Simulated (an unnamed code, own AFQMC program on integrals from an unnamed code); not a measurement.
# AlHO (singlet): quantum Monte Carlo beside coupled cluster at scale of all distances = 1.497, cc-pVDZ, part 2 of 2

unnamed code, Gaussian basis, and an in-house AFQMC program on its integrals; all values are calculated; cc-pVDZ, frozen cores.

**13. CCSD(T) on UHF**

Contents of in.yaml:

```yaml
crystal:
  periodic: [false, false, false]
  atoms:
    - {symbol: Al, position_ang: [0.000000, 0.000000, 2.145189]}
    - {symbol: O, position_ang: [0.000000, 0.000000, -0.361493]}
    - {symbol: H, position_ang: [0.000000, 0.000000, -1.783696]}
basis:
  gaussian: {orbitals: cc-pVDZ}
magnetization: {spin_polarized: true, initial_magnetization: 0}
correlation: {method: ccsd_t, electrons: outside_noble_gas, hamiltonian_folder: ham}
```

Launch:

```bash
dft run in.yaml --threads 1 --pin off --events-out ev --progress --plain --max-ram 1382MiB
```

The program printed, shortened:

```text
Functional definition: HF
  name "HF"
  cite "Fock, Z. Phys. 61, 126 (1930) doi:10.1007/BF01340294"
  parent pbe
[...]
358 factors; integrals over basis functions are off by at most 1.1e-3 eV
[...]
mean field -8631.35538014 eV, -317.1964596774 hartree, gradient 4.7e-6 eV, S^2 0.256887; 18 other end points of the search recorded, 0 dependent functions left out
determinant -8631.35538014 eV, -317.1964596774 hartree, with singles and doubles -8638.73787549 eV, -317.4677613772 hartree
determinant -8631.30719658 eV, -317.1946889641 hartree, with singles and doubles -8638.24284535 eV, -317.4495693553 hartree
determinant -8631.10043515 eV, -317.1870906217 hartree, with singles and doubles -8638.53988950 eV, -317.4604855265 hartree
determinant -8630.94752535 eV, -317.1814712902 hartree, with singles and doubles -8637.04446308 eV, -317.4055296192 hartree
[...]
determinant -8631.35538014 eV, -317.1964596774 hartree, with singles and doubles -8638.77735215 eV, -317.4692121181 hartree
determinant -8631.30719658 eV, -317.1946889641 hartree, with singles and doubles -8638.61831670 eV, -317.4633676728 hartree
determinant -8631.10043515 eV, -317.1870906217 hartree, with singles and doubles -8638.70076869 eV, -317.4663977277 hartree
determinant -8631.28020333 eV, -317.1936969804 hartree, with singles and doubles -8638.78540731 eV, -317.4695081396 hartree
6 core orbitals not correlated: weight in the atoms' cores, before any rotation towards them, 1.000 or more for the frozen orbitals, at most 0.000 for the correlated occupied ones
reference -8631.35538014 eV, -317.1964596774 hartree; 5, 5 occupied and 26, 26 virtual orbitals, 358 factors
second order -6.38461683 eV of doubles, -0.00000000 eV of singles
cycle   1  -7.42196619 eV  change    5.8e-6 eV  update   4.1e-6
perturbative correction -0.34700501 eV, -0.0127521989 hartree
Total energy: -8639.12435135 eV, -317.4819641032 hartree
```

It took 12 s on 1 thread of Intel Xeon Platinum 8175M at 2.50GHz (Skylake/Cascade Lake), shared host.

From the report: ⟨S²⟩ of the determinant 0.257 (pure singlet: 0.00); correlation -7.7690 eV; T1 0.088; largest double amplitude 0.08.

This run also writes the integrals to the folder ham.

**14. CCSDT(Q) on UHF**

Edit in.yaml of step 13 so:

```diff
@@ -9,2 +9,2 @@
 magnetization: {spin_polarized: true, initial_magnetization: 0}
-correlation: {method: ccsd_t, electrons: outside_noble_gas, hamiltonian_folder: ham}
+correlation: {method: ccsdt_q, electrons: outside_noble_gas}
```

Launched as before.

The program printed, shortened:

```text
Functional definition: HF
  name "HF"
  cite "Fock, Z. Phys. 61, 126 (1930) doi:10.1007/BF01340294"
  parent pbe
[...]
622 factors; integrals over basis functions are off by at most 2.4e-7 eV
[...]
mean field -8631.35542482 eV, -317.1964613192 hartree, gradient 5.2e-6 eV, S^2 0.256892; 18 other end points of the search recorded, 0 dependent functions left out
determinant -8631.35542482 eV, -317.1964613192 hartree, with singles and doubles -8638.73793329 eV, -317.4677635014 hartree
determinant -8631.30723790 eV, -317.1946904826 hartree, with singles and doubles -8638.24291010 eV, -317.4495717349 hartree
determinant -8631.10048261 eV, -317.1870923658 hartree, with singles and doubles -8638.53995045 eV, -317.4604877662 hartree
determinant -8630.94757043 eV, -317.1814729468 hartree, with singles and doubles -8637.04452401 eV, -317.4055318582 hartree
[...]
determinant -8631.30723790 eV, -317.1946904826 hartree, with singles and doubles -8638.61837713 eV, -317.4633698938 hartree
determinant -8631.10048261 eV, -317.1870923658 hartree, with singles and doubles -8638.70082945 eV, -317.4663999604 hartree
determinant -8631.28024425 eV, -317.1936984844 hartree, with singles and doubles -8638.78546957 eV, -317.4695104275 hartree
6 core orbitals not correlated: weight in the atoms' cores, before any rotation towards them, 1.000 or more for the frozen orbitals, at most 0.000 for the correlated occupied ones
reference -8631.35542482 eV, -317.1964613192 hartree; 5, 5 occupied and 26, 26 virtual orbitals, 622 factors
second order -6.38464352 eV of doubles, -0.00000000 eV of singles
cycle   1  -6.48072332 eV  change   -9.6e-2 eV  update   1.8e-1
[...]
cycle  30  -7.80870810 eV  change    2.9e-7 eV  update   8.1e-7
perturbative correction -0.16651039 eV, -0.0061191438 hartree
Total energy: -8639.33064331 eV, -317.4895451928 hartree
```

Wall time 28 s (1 thread of Intel Xeon Platinum 8175M at 2.50GHz (Skylake/Cascade Lake), shared host).

From the report: ⟨S²⟩ of the determinant 0.257 (pure singlet: 0.00); correlation -7.9752 eV; T1 0.100; largest double amplitude 0.09.

**15. Phaseless AFQMC, CISD trial on UHF**

It reads the integrals that the CCSD(T) run on this determinant wrote.

Launch:

```bash
afqmc ham --method phaseless --trial cisd --walkers 60 --populations 1 --least-time 40 --time-step 0.005 --steps-per-block 50 --equilibration-blocks 40 --max-blocks 300 --target-error 0.00076 --factor-cut 1e-05 --start spin_pure --seed 9728 --release-times 0.24,0.51,0.99,1.62,2.4 --release-step 0.03 --release-every 4 --taylor-order 6
```

The program printed:

```text
orbitals 31  electrons 5 5  factors 205 of 358
reference energy -317.19645968 Eh
CCSD correlation -0.27275211 Eh in 18 cycles, weight of the determinant in the CISD state 0.7382
energy of the start -317.449539 Eh
 block  time / (1/Eh)  mean weight  energy / Eh
     1     0.250  1.0018  -317.459580
     2     0.500  1.0002  -317.469819
     3     0.750  1.0019  -317.466417
     4     1.000  1.0008  -317.474164
     5     1.250  1.0001  -317.480792
     6     1.500  1.0005  -317.485781
     7     1.750  1.0015  -317.477863
     8     2.000  1.0000  -317.481072
     9     2.250  1.0000  -317.473941
    10     2.500  0.9990  -317.471201
    17     4.250  1.0007  -317.478894
    25     6.250  0.9989  -317.493065
    33     8.250  0.9969  -317.500884
    41    10.250  1.0014  -317.501899
    49    12.250  0.9973  -317.518675
    57    14.250  1.0016  -317.486601
    65    16.250  1.0008  -317.492355
    73    18.250  0.9993  -317.488140
    81    20.250  0.9982  -317.471446
    89    22.250  1.0010  -317.478679
    97    24.250  1.0007  -317.470257
   105    26.250  1.0000  -317.484730
   113    28.250  0.9982  -317.469791
   121    30.250  1.0021  -317.486933
   129    32.250  1.0005  -317.477016
   137    34.250  1.0011  -317.474934
   145    36.250  0.9987  -317.469108
   153    38.250  0.9996  -317.468016
   161    40.250  1.0010  -317.494175
   169    42.250  0.9996  -317.477416
   177    44.250  0.9981  -317.484902
   185    46.250  1.0005  -317.482863
   193    48.250  0.9999  -317.476333
   201    50.250  1.0009  -317.498876
   209    52.250  1.0004  -317.494202
   217    54.250  0.9972  -317.501602
   225    56.250  1.0013  -317.489233
   233    58.250  0.9960  -317.477691
   241    60.250  1.0035  -317.494309
   249    62.250  0.9956  -317.484633
   257    64.250  1.0009  -317.482577
   265    66.250  0.9997  -317.482794
   273    68.250  0.9991  -317.483265
   281    70.250  0.9996  -317.468155
   289    72.250  0.9984  -317.460063
   297    74.250  0.9981  -317.491971
   305    76.250  0.9996  -317.497732
   313    78.250  1.0002  -317.491777
   321    80.250  0.9980  -317.469190
   329    82.250  0.9980  -317.481653
   337    84.250  1.0015  -317.458353
blocks merged  error / Eh  count
     1  0.000961  300
     2  0.001145  150
     4  0.001477  75
     8  0.001386  37
    16  0.001390  18
    32  0.001556  9
released: time / (1/Eh)  energy / Eh  error  mean overlap
  0.24  -317.486274  0.001533  0.9965
  0.51  -317.486912  0.001986  0.9987
  0.99  -317.484855  0.002236  1.0086
  1.62  -317.490128  0.003649  0.9748
  2.40  -317.485931  0.010008  0.9584
energy -317.483809 +/- 0.001390 Eh
```

Hardware: 1 thread of Intel Xeon Platinum 8175M at 2.50GHz (Skylake/Cascade Lake), shared host.

Energy -8639.1745 ± 0.0378 eV. Caveats: constraint bias not in the error; error above the target.

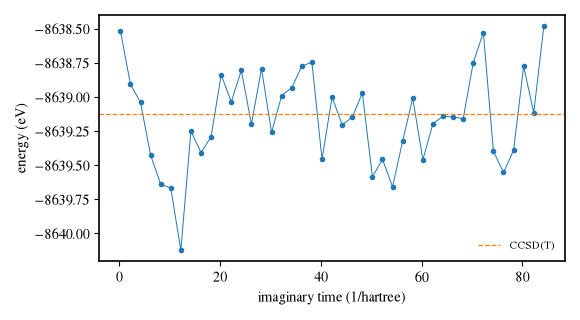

Block energies along the walk.

**16. Phaseless AFQMC, CISD trial on UHF (settings varied)**

It reads the integrals that the CCSD(T) run on this determinant wrote.

Launch:

```bash
afqmc ham --method phaseless --trial cisd --walkers 80 --populations 1 --least-time 40 --time-step 0.01 --steps-per-block 25 --equilibration-blocks 12 --max-blocks 240 --target-error 0.00152 --factor-cut 1e-05 --start determinant --seed 3793 --release-times 0.5,1,2 --release-step 0.02 --release-every 4 --taylor-order 6
```

The program printed:

```text
orbitals 31  electrons 5 5  factors 205 of 358
reference energy -317.19645968 Eh
CCSD correlation -0.27275211 Eh in 18 cycles, weight of the determinant in the CISD state 0.7382
energy of the start -317.469212 Eh
 block  time / (1/Eh)  mean weight  energy / Eh
     1     0.250  0.9958  -317.465849
     2     0.500  1.0015  -317.467925
     3     0.750  1.0044  -317.471737
     4     1.000  1.0007  -317.473242
     5     1.250  1.0014  -317.482293
     6     1.500  1.0006  -317.479460
     7     1.750  1.0008  -317.478050
     8     2.000  1.0026  -317.479319
     9     2.250  1.0002  -317.488018
    10     2.500  0.9991  -317.475427
    11     2.750  0.9983  -317.482035
    16     4.000  1.0013  -317.477144
    21     5.250  0.9981  -317.483886
    26     6.500  1.0045  -317.498167
    31     7.750  0.9976  -317.483302
    36     9.000  0.9978  -317.482182
    41    10.250  1.0016  -317.492718
    46    11.500  1.0054  -317.493220
    51    12.750  0.9976  -317.465704
    56    14.000  1.0085  -317.544700
    61    15.250  1.0034  -317.492931
    66    16.500  0.9968  -317.472421
    71    17.750  1.0002  -317.484300
    76    19.000  1.0010  -317.476033
    81    20.250  0.9967  -317.469431
    86    21.500  0.9991  -317.467415
    91    22.750  1.0022  -317.488163
    96    24.000  0.9990  -317.469907
   101    25.250  0.9970  -317.508542
   106    26.500  1.0001  -317.487664
   111    27.750  1.0022  -317.497939
   116    29.000  0.9981  -317.483058
   121    30.250  1.0007  -317.466041
   126    31.500  1.0028  -317.499663
   131    32.750  1.0028  -317.478441
   136    34.000  1.0010  -317.479109
   141    35.250  0.9981  -317.489791
   146    36.500  1.0050  -317.495679
   151    37.750  1.0040  -317.514607
   156    39.000  1.0061  -317.521268
   161    40.250  1.0022  -317.483296
   166    41.500  0.9997  -317.488214
   171    42.750  0.9977  -317.481554
   176    44.000  1.0012  -317.514084
   181    45.250  0.9963  -317.495453
   186    46.500  1.0014  -317.485799
   191    47.750  1.0013  -317.469083
   196    49.000  1.0018  -317.471198
   201    50.250  0.9995  -317.473306
   206    51.500  1.0055  -317.467019
blocks merged  error / Eh  count
     1  0.001048  195
     2  0.001297  97
     4  0.001531  48
     8  0.001755  24
    16  0.001958  12
released: time / (1/Eh)  energy / Eh  error  mean overlap
  0.50  -317.489831  0.002901  0.9804
  1.00  -317.486950  0.002825  0.9746
  2.00  -317.485296  0.005719  0.9766
energy -317.485464 +/- 0.001755 Eh
```

Energy -8639.2196 ± 0.0478 eV. Caveats: constraint bias not in the error.

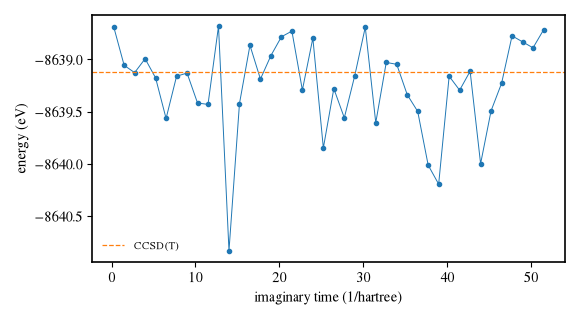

Block energies along the walk.

**17. All levels side by side**

On the RHF determinant, counted from CCSDT(Q) (a yardstick, not exact):

```
                                              level  energy (eV)  from CCSDT(Q) (kJ/mol)  statistical error (kJ/mol)
                                                 HF   -8631.2802                  +776.5                                     
                                                MP2   -8638.2089                  +107.9                                     
                                               CCSD   -8638.7896                   +51.9                                     
                                            CCSD(T)   -8639.1393                   +18.2                                     
                                           CCSDT(Q)   -8639.3276                     0.0                                     
Phaseless AFQMC, CISD trial, step 0.005, 60 walkers   -8639.1616                   +16.0                         3.9
 Phaseless AFQMC, CISD trial, step 0.01, 80 walkers   -8639.2487                    +7.6                         4.4
```

On the UHF determinant, counted from CCSDT(Q) (a yardstick, not exact):

```
                                              level  energy (eV)  from CCSDT(Q) (kJ/mol)  statistical error (kJ/mol)
                                                 HF   -8631.3554                  +769.5                                     
                                                MP2   -8637.7400                  +153.5                                     
                                               CCSD   -8638.7773                   +53.4                                     
                                            CCSD(T)   -8639.1244                   +19.9                                     
                                           CCSDT(Q)   -8639.3306                     0.0                                     
Phaseless AFQMC, CISD trial, step 0.005, 60 walkers   -8639.1745                   +15.1                         3.6
 Phaseless AFQMC, CISD trial, step 0.01, 80 walkers   -8639.2196                   +10.7                         4.6
```

The functionals' totals stand on their own zeros and serve differences with other points: PBE -8650.678 eV; r2SCAN -8654.278 eV; PBE0 -8650.660 eV; B3LYP -8656.850 eV; wB97M-V -8655.128 eV; B2PLYP -8651.235 eV.

**18. Outcome**

What follows sums up all 2 parts.

| quantity | value |
| --- | --- |
| CCSD(T) on RHF from CCSDT(Q) | +18.2 kJ/mol |
| Phaseless AFQMC, CISD trial on RHF from CCSDT(Q) | +16.0 ± 3.9 kJ/mol |
| CCSD(T) on UHF from CCSDT(Q) | +19.9 kJ/mol |
| Phaseless AFQMC, CISD trial on UHF from CCSDT(Q) | +15.1 ± 3.6 kJ/mol |

In words: On RHF the phaseless walk with the CISD trial lies +16.0 kJ/mol from CCSDT(Q), 4 times its error bar. On UHF the phaseless walk with the CISD trial lies +15.1 kJ/mol from CCSDT(Q), 4 times its error bar. Error bars are statistical and leave out the constraint, the time step and what remains of the start.
